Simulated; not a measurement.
**Single-point calculation, with input and output: SnBH₅**

The run: single-point calculation of SnBH₅. Method and program: RHF-CCSD(T), frozen core/def2-TZVPP.

The geometry comes from this level: PBE0-D4/def2-TZVP.

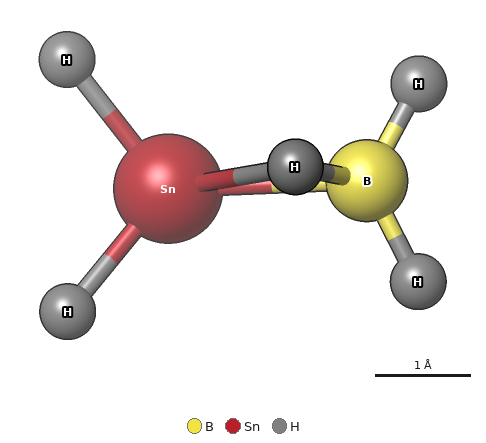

Figure 1. The input geometry (ball-and-stick view, seen on its broad side). Sticks mark near contacts. Bond lengths as drawn: B–H 1.19 to 1.28 Å, B–Sn 2.18 Å and H–Sn 1.73 to 2.13 Å.

### The input
```yaml
crystal:
  periodic: [false, false, false]
  atoms:
    - {symbol: B, position_ang: [0.251526, 0.898490, -0.343889]}
    - {symbol: Sn, position_ang: [-0.105317, -1.232297, -0.058925]}
    - {symbol: H, position_ang: [0.765801, -2.187701, 1.088401]}
    - {symbol: H, position_ang: [-1.686183, -1.924040, 0.041556]}
    - {symbol: H, position_ang: [-0.518958, 1.423140, -1.088710]}
    - {symbol: H, position_ang: [-0.268485, 0.706184, 0.814127]}
    - {symbol: H, position_ang: [1.401290, 1.207059, -0.261876]}
basis:
  gaussian: {orbitals: def2-TZVPP}
correlation: {method: ccsd_t}
```

Machine: 2 threads of Arm Neoverse V1, 23 GiB of memory available, shared host.

Launched with:
```bash
dft run in.yaml --threads 2 --pin off --events-out ev --progress --plain --max-ram 4352MiB
```

### Output
```
Functional definition: HF
  name "HF"
  cite "Fock, Z. Phys. 61, 126 (1930) doi:10.1007/BF01340294"
  parent pbe
  exchange = exact_x
  correlation = 0
1031 factors; integrals over basis functions are off by at most 1.2e-3 eV
mean field evaluation 1: about -6553.0393 eV, gradient 2.1e1 eV
mean field evaluation 2: about -6553.0427 eV, gradient 2.1e1 eV
mean field evaluation 4: about -6554.7351 eV, gradient 2.4e0 eV
mean field evaluation 8: about -6554.7743 eV, gradient 2.4e-3 eV
mean field evaluation 16: about -6554.7708 eV, gradient 2.7e-1 eV
mean field -6554.77430751 eV, -240.8835128153 hartree, gradient 8.3e-6 eV, S^2 0.000000; 0 other end points of the search recorded, 0 dependent functions left out
5 core orbitals not correlated: weight in the atoms' cores, before any rotation towards them, 1.000 or more for the frozen orbitals, at most 0.000 for the correlated occupied ones
reference -6554.77430751 eV, -240.8835128153 hartree; 11, 11 occupied and 135, 135 virtual orbitals, 1031 factors
second order -12.60596467 eV of doubles, -0.00000000 eV of singles
cycle   1  -12.80655812 eV  change   -2.0e-1 eV  update   8.9e-2
cycle   2  -13.19957783 eV  change   -3.9e-1 eV  update   2.7e-2
cycle   3  -13.24796007 eV  change   -4.8e-2 eV  update   1.2e-2
cycle   4  -13.24080835 eV  change    7.2e-3 eV  update   3.5e-3
cycle   5  -13.24026908 eV  change    5.4e-4 eV  update   1.5e-3
cycle   6  -13.24032795 eV  change   -5.9e-5 eV  update   5.1e-4
cycle   7  -13.24023420 eV  change    9.4e-5 eV  update   1.9e-4
cycle   8  -13.24031779 eV  change   -8.4e-5 eV  update   7.5e-5
cycle   9  -13.24032748 eV  change   -9.7e-6 eV  update   2.4e-5
```

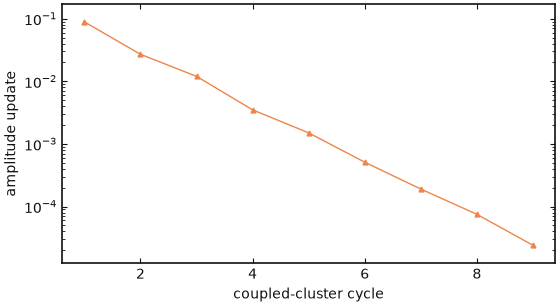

Figure 2. Convergence of the coupled-cluster equations: amplitude update against the coupled-cluster cycle. The residual falls at every step.

```
perturbative correction -0.41675696 eV, -0.0153155357 hartree
Total energy: -6568.43139194 eV, -241.3854014112 hartree
```

### Summary

| quantity | value |
| --- | --- |
| outcome | converged |
| total energy | −6568.4314 eV |
| mean-field energy | −6554.7743 eV |
| CCSD correlation | −13.2403 eV |
| (T) correction | −0.4168 eV |
| T1 diagnostic | 0.014 |
| SCF solution under orbital rotations | stable |
| wall time | 22 s (CPU time 42 s) |
| peak memory | 1.1 GiB |
